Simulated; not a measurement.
**Geometry relaxation of Cu$_{6}$Sn$_{5}$ (part 1 of 3)**

Cu$_{6}$Sn$_{5}$ (C2/c, 22 atoms in the cell), computed with DFT PBEsol, scalar-relativistic, plane waves, PAW, no spin polarisation.

The structure derives from an entry of the Crystallography Open Database. It belongs to a series of runs on one base structure; here: the database's cell, atoms relaxed. Figures and captions count atoms from 1; the log counts them from 0 in places.

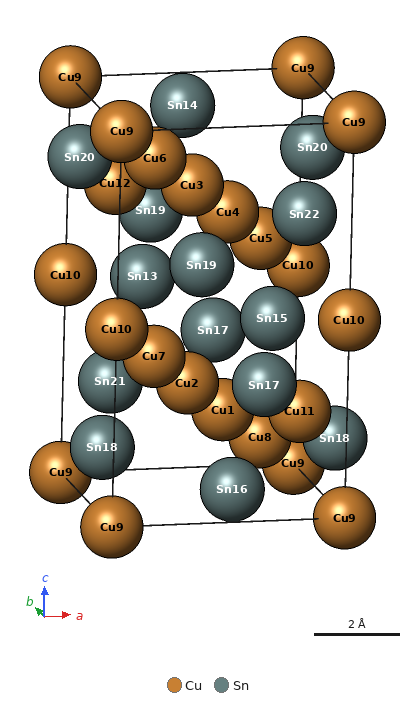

Fig. 1: The starting structure (spheres-only view of the cell of the calculation, seen slightly off an axis; atoms are numbered from 1 in the order of the input). An atom can appear more than once, as a periodic image.

**Input**
```yaml
crystal:
  lattice:
    - [5.518, -3.644, 0.0]
    - [5.518, 3.644, 0.0]
    - [-1.5072309518, 0.0, 9.7248925885]
  atoms:
    - { symbol: Cu, position: [0.6, 0.6, 0.2] }
    - { symbol: Cu, position: [0.4, 0.4, 0.3] }
    - { symbol: Cu, position: [0.4, 0.4, 0.8] }
    - { symbol: Cu, position: [0.6, 0.6, 0.7] }
    - { symbol: Cu, position: [0.7931, 0.8069, 0.6] }
    - { symbol: Cu, position: [0.1931, 0.2069, 0.9] }
    - { symbol: Cu, position: [0.2069, 0.1931, 0.4] }
    - { symbol: Cu, position: [0.8069, 0.7931, 0.1] }
    - { symbol: Cu, position: [0.0, 0.0, 0.0] }
    - { symbol: Cu, position: [0.0, 0.0, 0.5] }
    - { symbol: Cu, position: [0.8333, 0.1667, 0.25] }
    - { symbol: Cu, position: [0.1667, 0.8333, 0.75] }
    - { symbol: Sn, position: [0.2333, 0.5667, 0.55] }
    - { symbol: Sn, position: [0.4333, 0.7667, 0.95] }
    - { symbol: Sn, position: [0.7667, 0.4333, 0.45] }
    - { symbol: Sn, position: [0.5667, 0.2333, 0.05] }
    - { symbol: Sn, position: [0.6333, 0.9667, 0.35] }
    - { symbol: Sn, position: [0.0333, 0.3667, 0.15] }
    - { symbol: Sn, position: [0.3667, 0.0333, 0.65] }
    - { symbol: Sn, position: [0.9667, 0.6333, 0.85] }
    - { symbol: Sn, position: [0.1667, 0.8333, 0.25] }
    - { symbol: Sn, position: [0.8333, 0.1667, 0.75] }
basis:
  ecutwfc: 420
kpoints:
  mp_grid: { grid: [6, 6, 4] }
hamiltonian:
  xc: pbesol
scf:
  occupations: { method: gaussian, width: 0.1 }
output:
  forces: true
  stress: true
  eigenvalues: true
relax:
  adjacent_minimum: "off"
  f_tol: 0.01
  max_steps: 40
```

Machine: 4 threads of Intel Xeon @ 2.50GHz (Skylake/Cascade Lake), 192 GiB of memory available, shared host.

Launched with:
```bash
dft run input.yaml --threads 4 --pin off --max-ram 10240MiB --backend cpu --events-out ev --progress --plain --runs-dir out
```

**Output**
```
Warning: output.stress: scf.convergence.dr2_threshold = 1e-7 eV (the SCF's general default) is looser than the 2.2e-9 eV advised for a printed stress (1e-10 eV for each atom of the cell: 22). What an SCF threshold leaves in a stress goes as its square root, and in the free energy as the threshold itself, and one threshold admits the most on a small cell: of the crystals measured, under no hybrid functional and no lock of the moments, on runs that ended without the residual-converged pass, on stresses that held no estimate of that error, the worst erred by over 100 MPa in a component at 1e-7 eV an atom and by under 5 at 1e-10. Every solve of this run answers to scf.convergence.dr2_threshold, and the tensor of one is reported: a single SCF on the reported geometry and on this run's grids (its basis.xc_grid and basis.ecutrho_ratio typed), with scf.convergence.dr2_threshold at 2.2e-9 eV or tighter, prints it and tightens no other solve. Else set scf.convergence.dr2_threshold to 2.2e-9 eV or tighter. The threshold is an SCF's pass mark: one that does not reach it within its budget of iterations ends unconverged, or closes short of it on a stop that the run arms, and scf.convergence.dr2_threshold's page says what that costs each kind of run
Engine: dft, x86_64-unknown-linux-gnu
Pseudopotentials: kind: paw
Pseudopotential: Cu, paw, valence charge 19, recommended cutoff 420 eV (normal), Cu.paw
Pseudopotential: Sn, paw, valence charge 14, recommended cutoff 420 eV (normal), Sn.paw
Functional definition: PBEsol
  exchange = pbesol_x
  correlation = pbesol_c
Crystal: 22 atoms, lattice volume = 391.088 Å³
Basis set: ecut = 420 eV, 7637 PW (Γ), exchange–correlation on 90×90×144 points (8 copies of the dense FFT grid, shifted against one another)
Bands: 221, of which v1, the nominal top of the filled ones, is band 184 counted from 1 (183 counted from 0)
Symmetry: 4 space group operations
Space group: C2/c (ITA 15), of the structure as read, at distance tolerance 7.3e-5 Å
k-points: 47 of 144
Non-local potential: Cu, projectors of the file, l = 0: 3, l = 1: 2, l = 2: 3, l = 3: 1
Non-local potential: Sn, projectors of the file, l = 0: 2, l = 1: 2, l = 2: 2, l = 3: 2
PAW form: soft (Blöchl's): semilocal exchange-correlation on the pseudo side does not see the compensation charge
PAW frozen core: Cu, regenerated for the run's functional, and the local potential with it (the file was generated under x = pbe(κ = 0.804, μ = 0.2195149727645171), c = pbe(β = 0.06672455060314922))
PAW frozen core: Sn, regenerated for the run's functional, and the local potential with it (the file was generated under x = pbe(κ = 0.804, μ = 0.2195149727645171), c = pbe(β = 0.06672455060314922))
PAW one-centre angular grid: Cu, 590 points (default); XC on 64 Gauss nodes
PAW one-centre angular grid: Sn, 590 points (default); XC on 64 Gauss nodes
Initial density: superposition of atomic densities (neutral atoms: chi_scale 0, normalization atom), corrected by the library's trained network
Initial wavefunctions: pseudopotential atomic-orbital guess
Functional: x = pbesol(κ = 0.804, μ = 0.12345679012345678), c = pbesol(β = 0.046)
SCF iter   1: F=—  HF=-138562.544570 eV  |F-HF|=—  |Δ(HF+E_count)|=         —  Δρ=1.17e-2  dr2=3.25e-1  ethr=1.77e-3  ⟨swp⟩=5.0  Hψ=37206  notcnv=0  defer=640
preconditioner: auto → LDOS  [metal: Δε(μ)=0.011 eV  Ē_g=14.689 eV  σ=0.100 eV  W_gap=0.06  n_scr=122 (ndim 8)  ℏωp=31.0 eV  f_vac=0.017  D(μ)=7.83/eV (n_scr^D=40)  β→1.0]
SCF iter   2: F=—  HF=-138562.789036 eV  |F-HF|=—  |Δ(HF+E_count)|=   2.44e-1  Δρ=2.39e-2  dr2=1.24e0  ethr=8.82e-5  ⟨swp⟩=2.0  Hψ=21022  notcnv=0  defer=1350
SCF iter   3: F=—  HF=-138562.482029 eV  |F-HF|=—  |Δ(HF+E_count)|=   3.07e-1  Δρ=3.79e-3  dr2=3.40e-2  ethr=8.82e-5  ⟨swp⟩=2.0  Hψ=18074  notcnv=0  defer=1350
SCF iter   4: F=—  HF=-138562.474796 eV  |F-HF|=—  |Δ(HF+E_count)|=   7.23e-3  Δρ=1.20e-3  dr2=3.40e-3  ethr=9.23e-6  ⟨swp⟩=2.0  Hψ=15272  notcnv=0  defer=1253
SCF iter   5: F=—  HF=-138562.474072 eV  |F-HF|=—  |Δ(HF+E_count)|=   7.24e-4  Δρ=2.72e-4  dr2=1.65e-4  ethr=9.23e-7  ⟨swp⟩=2.0  Hψ=17682  notcnv=0  defer=1253
SCF iter   6: F=—  HF=-138562.474014 eV  |F-HF|=—  |Δ(HF+E_count)|=   5.80e-5  Δρ=6.93e-5  dr2=9.30e-6  ethr=4.49e-8  ⟨swp⟩=2.0  Hψ=17589  notcnv=0  defer=1253
SCF iter   7: F=—  HF=-138562.474015 eV  |F-HF|=—  |Δ(HF+E_count)|=   7.51e-7  Δρ=4.85e-5  dr2=5.24e-6  ethr=6.79e-10  ⟨swp⟩=11.5  Hψ=54009  notcnv=0
SCF iter   8: F=-138562.474014 eV  HF=-138562.474014 eV  |F-HF|=6.48e-8  |Δ(HF+E_count)|=   8.24e-7  Δρ=5.94e-6  dr2=1.10e-7  ethr=6.79e-10  ⟨swp⟩=3.9  Hψ=36616  notcnv=0
SCF 1 converged in 8 iterations: F = -138562.474014 eV  dr2 = 1.10e-7
  greatest PAW one-centre occupation: 1.000 electrons in one spin orbital (limit 2), on the Cu atom at site 3 (counted from 0), in its partial waves of l = 0
relax step   1: F+E_penalty+E_count = -138562.47401416 eV  Δ(F+E_penalty+E_count) = +0.000e0 eV  max|allowed force component| = 2.000e0 eV/Å  Δτ_max = 0.0000 Å  (8 SCF iters, dr2 threshold 2.50e-6 eV, accepted)
Initial density: handed on by an earlier stage of this run
Initial wavefunctions: those handed on with the density
iter 1 solved again at ethr=1.27e-4 eV; its pass at ethr=3.10e-3 eV (dr2=4.69e-1 eV) is discarded
SCF iter   1: F=—  HF=-138564.067275 eV  |F-HF|=—  |Δ(HF+E_count)|=         —  Δρ=1.43e-2  dr2=4.70e-1  ethr=1.27e-4  ⟨swp⟩=1.7  Hψ=38458  notcnv=0  defer=845
preconditioner: auto → Kerker (q_TF=auto, 2.701 Å⁻¹)  [metal: Δε(μ)=0.009 eV  Ē_g=14.681 eV  σ=0.100 eV  W_gap=0.05  n_scr=122 (ndim 8)  ℏωp=31.0 eV  f_vac=0.009  D(μ)=6.24/eV (n_scr^D=28)]
SCF iter   2: F=—  HF=-138563.947046 eV  |F-HF|=—  |Δ(HF+E_count)|=   1.20e-1  Δρ=7.36e-3  dr2=1.45e-1  ethr=1.27e-4  ⟨swp⟩=2.1  Hψ=15595  notcnv=0  defer=845
SCF iter   3: F=—  HF=-138563.896187 eV  |F-HF|=—  |Δ(HF+E_count)|=   5.09e-2  Δρ=3.56e-3  dr2=3.04e-2  ethr=3.95e-5  ⟨swp⟩=2.0  Hψ=16654  notcnv=0  defer=845
SCF iter   4: F=—  HF=-138563.887760 eV  |F-HF|=—  |Δ(HF+E_count)|=   8.43e-3  Δρ=7.79e-4  dr2=2.17e-3  ethr=8.26e-6  ⟨swp⟩=2.0  Hψ=16519  notcnv=0  defer=867
SCF iter   5: F=—  HF=-138563.887654 eV  |F-HF|=—  |Δ(HF+E_count)|=   1.06e-4  Δρ=1.93e-4  dr2=2.00e-4  ethr=5.89e-7  ⟨swp⟩=2.0  Hψ=11296  notcnv=0  defer=913
SCF iter   6: F=-138563.887609 eV  HF=-138563.887636 eV  |F-HF|=2.70e-5  |Δ(HF+E_count)|=   1.87e-5  Δρ=6.36e-5  dr2=2.77e-5  ethr=2.72e-8  ⟨swp⟩=7.3  Hψ=47035  notcnv=0
SCF 2 converged in 6 iterations: F = -138563.887609 eV  dr2 = 2.77e-5
  greatest PAW one-centre occupation: 1.000 electrons in one spin orbital (limit 2), on the Cu atom at site 9 (counted from 0), in its partial waves of l = 0
relax step   2: F+E_penalty+E_count = -138563.88760861 eV  Δ(F+E_penalty+E_count) = -1.414e0 eV  max|allowed force component| = 2.541e-1 eV/Å  Δτ_max = 0.1945 Å  (6 SCF iters, dr2 threshold 1.00e-4 eV, accepted)
SCF iter   1: F=—  HF=-138564.005002 eV  |F-HF|=—  |Δ(HF+E_count)|=         —  Δρ=6.03e-3  dr2=7.02e-2  ethr=1.29e-4  ⟨swp⟩=4.2  Hψ=20590  notcnv=0  defer=1332
preconditioner: auto → Kerker (q_TF=auto, 2.701 Å⁻¹)  [metal: Δε(μ)=0.007 eV  Ē_g=14.671 eV  σ=0.100 eV  W_gap=0.04  n_scr=122 (ndim 8)  ℏωp=31.0 eV  f_vac=0.010  D(μ)=6.25/eV (n_scr^D=28)]
SCF iter   2: F=—  HF=-138563.980461 eV  |F-HF|=—  |Δ(HF+E_count)|=   2.45e-2  Δρ=3.37e-3  dr2=2.44e-2  ethr=1.91e-5  ⟨swp⟩=1.0  Hψ=11985  notcnv=0  defer=1334
SCF iter   3: F=—  HF=-138563.969421 eV  |F-HF|=—  |Δ(HF+E_count)|=   1.10e-2  Δρ=6.74e-4  dr2=1.70e-3  ethr=6.63e-6  ⟨swp⟩=2.0  Hψ=16846  notcnv=0  defer=1334
SCF iter   4: F=—  HF=-138563.969225 eV  |F-HF|=—  |Δ(HF+E_count)|=   1.96e-4  Δρ=2.56e-4  dr2=3.38e-4  ethr=4.63e-7  ⟨swp⟩=2.0  Hψ=17686  notcnv=0  defer=1334
SCF iter   5: F=—  HF=-138563.969172 eV  |F-HF|=—  |Δ(HF+E_count)|=   5.35e-5  Δρ=7.45e-5  dr2=5.82e-5  ethr=9.19e-8  ⟨swp⟩=2.0  Hψ=12872  notcnv=0  defer=1334
SCF iter   6: F=—  HF=-138563.969162 eV  |F-HF|=—  |Δ(HF+E_count)|=   9.40e-6  Δρ=5.87e-5  dr2=1.26e-5  ethr=1.58e-8  ⟨swp⟩=2.0  Hψ=12978  notcnv=0  defer=1334
SCF iter   7: F=-138563.969156 eV  HF=-138563.969161 eV  |F-HF|=5.42e-6  |Δ(HF+E_count)|=   1.23e-6  Δρ=3.76e-5  dr2=3.73e-6  ethr=1.10e-9  ⟨swp⟩=9.9  Hψ=42977  notcnv=0
SCF 3 converged in 7 iterations: F = -138563.969156 eV  dr2 = 3.73e-6
relax step   3: F+E_penalty+E_count = -138563.96915575 eV  Δ(F+E_penalty+E_count) = -8.155e-2 eV  max|allowed force component| = 1.601e-1 eV/Å  Δτ_max = 0.0623 Å  (7 SCF iters, dr2 threshold 4.04e-6 eV, accepted)
SCF iter   1: F=—  HF=-138564.003995 eV  |F-HF|=—  |Δ(HF+E_count)|=         —  Δρ=4.03e-3  dr2=2.88e-2  ethr=5.99e-5  ⟨swp⟩=4.2  Hψ=19380  notcnv=0  defer=1346
preconditioner: auto → Kerker (q_TF=auto, 2.701 Å⁻¹)  [metal: Δε(μ)=0.010 eV  Ē_g=14.671 eV  σ=0.100 eV  W_gap=0.06  n_scr=122 (ndim 8)  ℏωp=31.0 eV  f_vac=0.009  D(μ)=6.24/eV (n_scr^D=28)]
SCF iter   2: F=—  HF=-138563.993847 eV  |F-HF|=—  |Δ(HF+E_count)|=   1.01e-2  Δρ=2.24e-3  dr2=1.00e-2  ethr=7.82e-6  ⟨swp⟩=1.0  Hψ=11985  notcnv=0  defer=1346
SCF iter   3: F=—  HF=-138563.989394 eV  |F-HF|=—  |Δ(HF+E_count)|=   4.45e-3  Δρ=3.74e-4  dr2=7.29e-4  ethr=2.73e-6  ⟨swp⟩=2.0  Hψ=16845  notcnv=0  defer=1346
SCF iter   4: F=—  HF=-138563.989313 eV  |F-HF|=—  |Δ(HF+E_count)|=   8.11e-5  Δρ=1.68e-4  dr2=1.80e-4  ethr=1.98e-7  ⟨swp⟩=2.0  Hψ=17685  notcnv=0  defer=1346
SCF iter   5: F=—  HF=-138563.989274 eV  |F-HF|=—  |Δ(HF+E_count)|=   3.92e-5  Δρ=5.84e-5  dr2=3.23e-5  ethr=4.90e-8  ⟨swp⟩=2.0  Hψ=12881  notcnv=0  defer=1346
SCF iter   6: F=—  HF=-138563.989267 eV  |F-HF|=—  |Δ(HF+E_count)|=   6.98e-6  Δρ=3.11e-5  dr2=4.46e-6  ethr=8.77e-9  ⟨swp⟩=2.0  Hψ=14621  notcnv=0  defer=1346
SCF iter   7: F=-138563.989265 eV  HF=-138563.989266 eV  |F-HF|=8.09e-7  |Δ(HF+E_count)|=   7.65e-7  Δρ=1.37e-5  dr2=6.83e-7  ethr=4.35e-10  ⟨swp⟩=10.0  Hψ=43137  notcnv=0
SCF 4 converged in 7 iterations: F = -138563.989265 eV  dr2 = 6.83e-7
relax step   4: F+E_penalty+E_count = -138563.98926530 eV  Δ(F+E_penalty+E_count) = -2.011e-2 eV  max|allowed force component| = 1.342e-2 eV/Å  Δτ_max = 0.0399 Å  (7 SCF iters, dr2 threshold 1.60e-6 eV, accepted)
SCF iter   1: F=—  HF=-138563.989602 eV  |F-HF|=—  |Δ(HF+E_count)|=         —  Δρ=4.41e-4  dr2=3.71e-4  ethr=1.38e-6  ⟨swp⟩=2.3  Hψ=16811  notcnv=0  defer=1345
preconditioner: auto → Kerker (q_TF=auto, 2.701 Å⁻¹)  [metal: Δε(μ)=0.009 eV  Ē_g=14.666 eV  σ=0.100 eV  W_gap=0.05  n_scr=122 (ndim 8)  ℏωp=31.0 eV  f_vac=0.009  D(μ)=6.27/eV (n_scr^D=28)]
SCF iter   2: F=—  HF=-138563.989484 eV  |F-HF|=—  |Δ(HF+E_count)|=   1.18e-4  Δρ=2.47e-4  dr2=1.31e-4  ethr=1.01e-7  ⟨swp⟩=1.0  Hψ=11985  notcnv=0  defer=1345
SCF iter   3: F=—  HF=-138563.989417 eV  |F-HF|=—  |Δ(HF+E_count)|=   6.69e-5  Δρ=4.63e-5  dr2=7.31e-6  ethr=3.55e-8  ⟨swp⟩=2.0  Hψ=16845  notcnv=0  defer=1345
SCF iter   4: F=—  HF=-138563.989423 eV  |F-HF|=—  |Δ(HF+E_count)|=   5.27e-6  Δρ=1.94e-5  dr2=1.95e-6  ethr=1.99e-9  ⟨swp⟩=2.0  Hψ=16303  notcnv=0  defer=1345
SCF iter   5: F=—  HF=-138563.989422 eV  |F-HF|=—  |Δ(HF+E_count)|=   3.24e-7  Δρ=5.68e-6  dr2=2.96e-7  ethr=5.31e-10  ⟨swp⟩=2.0  Hψ=12614  notcnv=0  defer=1345
SCF iter   6: F=-138563.989422 eV  HF=-138563.989422 eV  |F-HF|=2.14e-8  |Δ(HF+E_count)|=   6.32e-8  Δρ=1.92e-6  dr2=2.44e-8  ethr=2.72e-11  ⟨swp⟩=9.0  Hψ=41238  notcnv=0
SCF 5 converged in 6 iterations: F = -138563.989422 eV  dr2 = 2.44e-8
  greatest PAW one-centre occupation: 1.000 electrons in one spin orbital (limit 2), on the Cu atom at site 8 (counted from 0), in its partial waves of l = 0
relax step   5: F+E_penalty+E_count = -138563.98942218 eV  Δ(F+E_penalty+E_count) = -1.569e-4 eV  max|allowed force component| = 3.523e-3 eV/Å  Δτ_max = 0.0044 Å  (6 SCF iters, accepted)
```

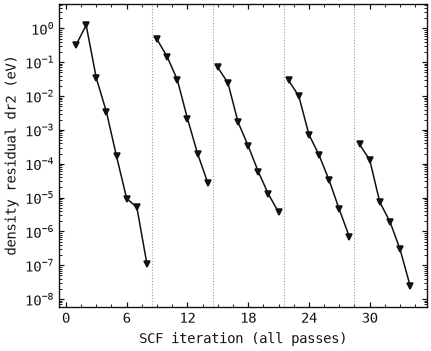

Fig. 2: Convergence of the self-consistent field: density residual dr2 against the SCF iteration. The dotted lines part the SCF passes of the relaxation: geometry steps, rejected trials and re-solves on a re-selected basis. The 5 passes take 6 to 8 iterations each, 34 in all.

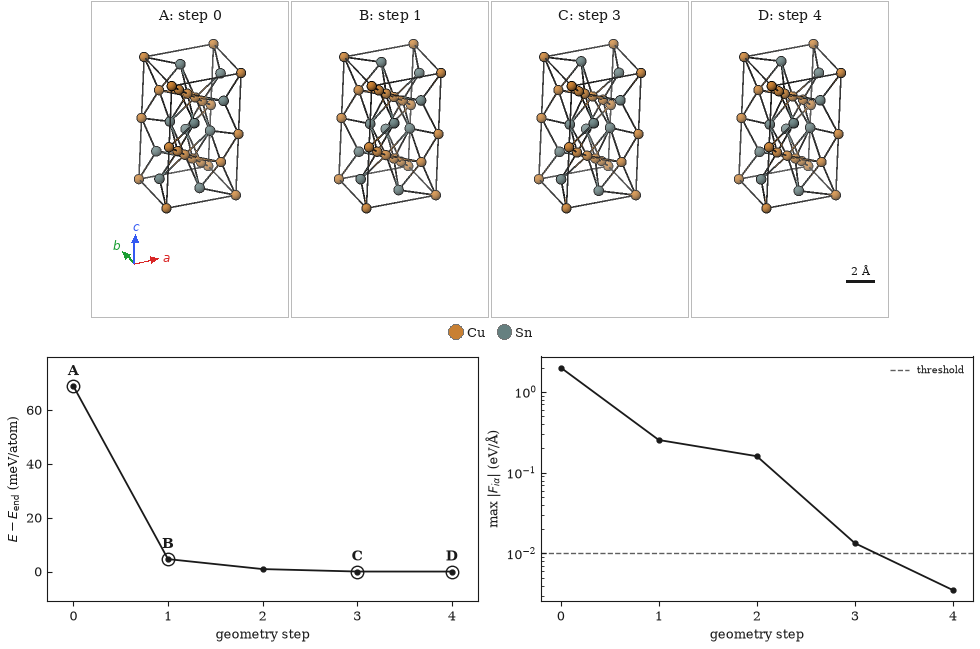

Fig. 3: Frames of the relaxation (ball-and-stick view of the cell of the calculation, seen at an oblique angle) above the curves, on which the letters mark them (the first geometry is step 0 here and step 1 in the log).

Time and hardware: the PBEsol relaxation behind this (22 atoms in its input) took 8.5 min of wall time on 4 threads of Intel Xeon Platinum 8259CL (Skylake/Cascade Lake). The machine was shared, and the program was a development build.
